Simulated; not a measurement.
# Tuning the hybrid under G0W0: AlIn2N3 (Cmc2_1), part 2 of 2

Aim: G0W0 for AlIn2N3 (Cmc2_1) as the exact-exchange fraction of the start is raised.

G0W0 on a series of starts, plane waves, PAW. Known limits of the many-body steps: not at the basis limit; no spin-orbit coupling; coarse k mesh.

So far. Step 5 (Start PBE with 35 % screened exact exchange): Against the run with 3×3×2 mesh, 699 empty bands, screening to 150 eV, PAW set soft_1 files on PBE with 20 % screened exact exchange, the gap moves by +0.35 eV, while the start moved by +0.68 eV.

**6. Start PBE with 40 % screened exact exchange**

This step: G0W0 on PBE with a share 0.4 of screened exact exchange (omega 0.2078 1/A), plane waves, PAW; PAW set soft_1.

Input file input.yaml:

```yaml
crystal:
  lattice:
    - [5.1481021059, -2.9628729689, 0.0]
    - [5.1481021059, 2.9628729689, 0.0]
    - [0.0, 0.0, 5.500038]
  atoms:
    - { symbol: Al, position: [0.341243, 0.658757, 0.989218] }
    - { symbol: Al, position: [0.658757, 0.341243, 0.489218] }
    - { symbol: In, position: [0.988295, 0.335413, 0.987121] }
    - { symbol: In, position: [0.664587, 0.011705, 0.987121] }
    - { symbol: In, position: [0.011705, 0.664587, 0.487121] }
    - { symbol: In, position: [0.335413, 0.988295, 0.487121] }
    - { symbol: "N", position: [0.968855, 0.332959, 0.385637] }
    - { symbol: "N", position: [0.667041, 0.031145, 0.385637] }
    - { symbol: "N", position: [0.031145, 0.667041, 0.885637] }
    - { symbol: "N", position: [0.332959, 0.968855, 0.885637] }
    - { symbol: "N", position: [0.368643, 0.631357, 0.337266] }
    - { symbol: "N", position: [0.631357, 0.368643, 0.837266] }
kpoints:
  mp_grid: { grid: [3, 3, 2] }
hamiltonian:
  xc:
    exchange: pbe
    correlation: pbe
    exx: { coeff: 0.4, omega: 0.2078 }
  pseudopotentials: { kind: paw, paw: { folder: soft_1 } }
scf:
  occupations: { method: fixed }
gw:
  n_empty_bands: 699
  ecut_chi: 150.0
  qp_bands: [v4, c4]
  qp_kpoints: band_edges
  screening: { model: contour_deformation }
```

Command:

```console
$ dft run input.yaml --threads 2 --pin off --max-ram 92160MiB --backend cuda --events-out ev --progress --plain --runs-dir out --devices 1 --max-vram 13GiB
```

Numbers of over 12 decimals in the logs are rounded to 6 here.

Output:

```text
[...]
GPUs: using 1 of 1 available (devices: 1).
[...]
GPU FFT provider: cuFFT
GPU libraries: cuBLAS 13.8.2, cuFFT 12.4.0, cuSOLVER 12.3.4
Crystal: 12 atoms, lattice volume = 167.786 Å³
Basis set: ecut = 420 eV, 3247 PW (Γ)
Bands: 56, of which v1, the nominal top of the filled ones, is band 44 counted from 1 (43 counted from 0)
Symmetry: 4 space group operations
[...]
k-points: 8 of 18
[...]
0    47     14.1902    -6.2583    -3.9873   -10.2151  0.8360    14.1597    14.1597  root
     0    48     14.4934    -6.0538    -4.0011   -10.0028  0.8373    14.4413    14.4413  root
[...]
7    45     13.2576    -8.0040    -3.9038   -11.9500  0.8294    13.2998    13.2998  root
     7    46     13.2576    -8.0040    -3.9038   -11.9500  0.8294    13.2998    13.2998  root
     7    47     13.5404    -8.6734    -4.0403   -12.7676  0.8227    13.5942    13.5942  root
     7    48     13.5404    -8.6734    -4.0403   -12.7676  0.8227    13.5942    13.5942  root
[key lines of the parts left out:]
Free energy (F): -25801.049810 eV
Fermi energy:    7.360019 eV
```

Wall time 82 s (1 × NVIDIA H100 80GB HBM3 (shared by 6 runs) with 2 threads of AMD EPYC 7R13 (Zen 3), shared host); peak memory 2.3 GiB; 1.8 min of CPU time.

This step gave:

```
bands summed                                 : 743
RPA ε∞ on this mesh (eigenvalues)            : 4.609, 4.610, 4.693
plane waves in the screening matrix          : 689
G0W0 gap on the mesh                         : 2.502 eV
k of the valence top                         : 0, 0, 0
k of the conduction bottom                   : 0, 0, 0
starting gap on the mesh                     : 2.611 eV
least direct G0W0 gap on the computed points : 2.502 eV
```

Against the run with 3×3×2 mesh, 699 empty bands, screening to 150 eV, PAW set soft_1 files on PBE with 35 % screened exact exchange, the gap moves by +0.11 eV, while the start moved by +0.24 eV.

**7. Start PBE with 60 % screened exact exchange**

This step: G0W0 on PBE with a share 0.6 of screened exact exchange (omega 0.2078 1/A), plane waves, PAW; PAW set soft_1.

input.yaml, as its differences from that of step 6:

```diff
@@ -24,3 +24,3 @@
     correlation: pbe
-    exx: { coeff: 0.4, omega: 0.2078 }
+    exx: { coeff: 0.6, omega: 0.2078 }
   pseudopotentials: { kind: paw, paw: { folder: soft_1 } }
```

Output:

```text
[...]
GPUs: using 1 of 1 available (devices: 1).
[...]
GPU FFT provider: cuFFT
GPU libraries: cuBLAS 13.8.2, cuFFT 12.4.0, cuSOLVER 12.3.4
Crystal: 12 atoms, lattice volume = 167.786 Å³
Basis set: ecut = 420 eV, 3247 PW (Γ)
Bands: 56, of which v1, the nominal top of the filled ones, is band 44 counted from 1 (43 counted from 0)
Symmetry: 4 space group operations
[...]
k-points: 8 of 18
[...]
0    47     14.4767    -5.8917    -3.8256    -9.5851  0.8570    14.3446    14.3445  root
     0    48     14.7641    -5.7895    -3.8421    -9.4901  0.8574    14.6227    14.6225  root
[...]
7    45     13.5827    -7.6038    -3.7597   -11.2751  0.8509    13.4943    13.4942  root
     7    46     13.5827    -7.6038    -3.7597   -11.2751  0.8509    13.4943    13.4942  root
     7    47     13.9310    -8.2316    -3.8858   -11.9900  0.8452    13.8037    13.8035  root
     7    48     13.9310    -8.2316    -3.8858   -11.9900  0.8452    13.8037    13.8035  root
[key lines of the parts left out:]
Free energy (F): -25814.689657 eV
Fermi energy:    6.671505 eV
```

The job ended after 80 s (1 × NVIDIA H100 80GB HBM3 (shared by 6 runs) with 2 threads; peak memory 2.3 GiB; 1.7 min of CPU time).

Numbers from this step:

* bands summed: 743
* RPA ε∞ on this mesh (eigenvalues): 3.813, 3.815, 3.888
* plane waves in the screening matrix: 689
* G0W0 gap on the mesh: 2.914 eV
* k of the valence top: 0, 0, 0
* k of the conduction bottom: 0, 0, 0
* starting gap on the mesh: 3.603 eV
* least direct G0W0 gap on the computed points: 2.914 eV

Against the run with 3×3×2 mesh, 699 empty bands, screening to 150 eV, PAW set soft_1 files on PBE with 40 % screened exact exchange, the gap moves by +0.41 eV, while the start moved by +0.99 eV.

**8. The series**

All with 3×3×2 mesh, 699 empty bands, screening to 150 eV, PAW set soft_1 files. The hybrids mix exact exchange into PBE, at short range alone; the row at zero is PBE. Times are wall times on 1 × NVIDIA H100 80GB HBM3 (shared by 6 runs) with 2 threads of AMD EPYC 7R13 (Zen 3), shared host, good to a factor of about two.

| exact-exchange fraction | starting gap (eV) | G0W0 gap (eV) | shift (eV) | mean RPA ε∞ | time |
| --- | --- | --- | --- | --- | --- |
| 0 | 0.88 | 1.48 | +0.60 | 14.46 | 29 s |
| 0.05 | 1.07 | 1.63 | +0.56 | 10.67 | 2.1 min |
| 0.2 | 1.70 | 2.04 | +0.34 | 6.39 | 2 min |
| 0.35 | 2.37 | 2.39 | +0.02 | 4.93 | 1.7 min |
| 0.4 | 2.61 | 2.50 | −0.11 | 4.64 | 82 s |
| 0.6 | 3.60 | 2.91 | −0.69 | 3.84 | 80 s |

How the two edges are built up, in eV (the quasiparticle level is the starting level plus Σx plus Σc less Vxc):

| run | edge | start | Σx | Σc | Vxc | Z | QP |
| --- | --- | --- | --- | --- | --- | --- | --- |
| PBE | valence top | 8.63 | -21.93 | 2.96 | -18.58 | 0.70 | 8.24 |
| PBE | conduction bottom | 9.51 | -11.19 | -3.34 | -14.74 | 0.74 | 9.72 |
| PBE with 60 % screened exact exchange | valence top | 6.67 | -21.92 | 2.35 | -20.31 | 0.81 | 7.41 |
| PBE with 60 % screened exact exchange | conduction bottom | 10.28 | -9.71 | -3.34 | -13.10 | 0.85 | 10.32 |

For a hybrid start, Vxc holds its share of exact exchange.

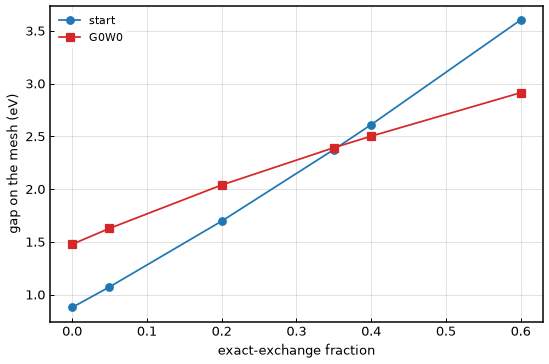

Starting and G0W0 gaps against the exact-exchange fraction.

**9. Outcome**

```
PBE                                   : start 0.88 eV, G0W0 1.48 eV
PBE with 5 % screened exact exchange  : start 1.07 eV, G0W0 1.63 eV
PBE with 20 % screened exact exchange : start 1.70 eV, G0W0 2.04 eV
PBE with 35 % screened exact exchange : start 2.37 eV, G0W0 2.39 eV
PBE with 40 % screened exact exchange : start 2.61 eV, G0W0 2.50 eV
PBE with 60 % screened exact exchange : start 3.60 eV, G0W0 2.91 eV
known limits                          : not at the basis limit; no spin-orbit coupling; coarse k mesh
```

What this shows: From 0 to 0.6 the starting gap changes by +2.72 eV and the G0W0 gap by +1.44 eV, while the mean ε∞ goes from 14.46 to 3.84. The correction changes sign near 0.36, where start and G0W0 agree at about 2.41 eV. Bands and cutoff are finite, so the gap is not at the basis limit. The miss can reach some tenths of an eV and take either sign; the mesh is an error of its own. The 3×3×2 mesh is coarse for this cell (its supercell is 11 Å along the shortest edge). The RPA ε∞ on it, from the PBE start, is 14.09, 14.47 and 14.81; such meshes misread the long-range screening, most where the gap is narrow. The many-body steps are scalar-relativistic: spin-orbit coupling is not in them.

[Paths, hosts, dates, memory and timing lines, banners, echoed tables and standing remarks are left out of the program output.]

[Logs are printed without paths, hosts, clocks, repeated set-up lines and the standing remarks that a program may print on its own settings, such as how far it seeks lower states.]

[Runs of the session that timed out or met a known fault of the program may be left out.]

[Cells called generated may have been cut or substituted from an entry of the Crystallography Open Database or the Materials Project.]

[Hosts, paths, dates, database ids (printed as entryN), source tags and the programs' standing remarks are cut or masked in the printed files.]
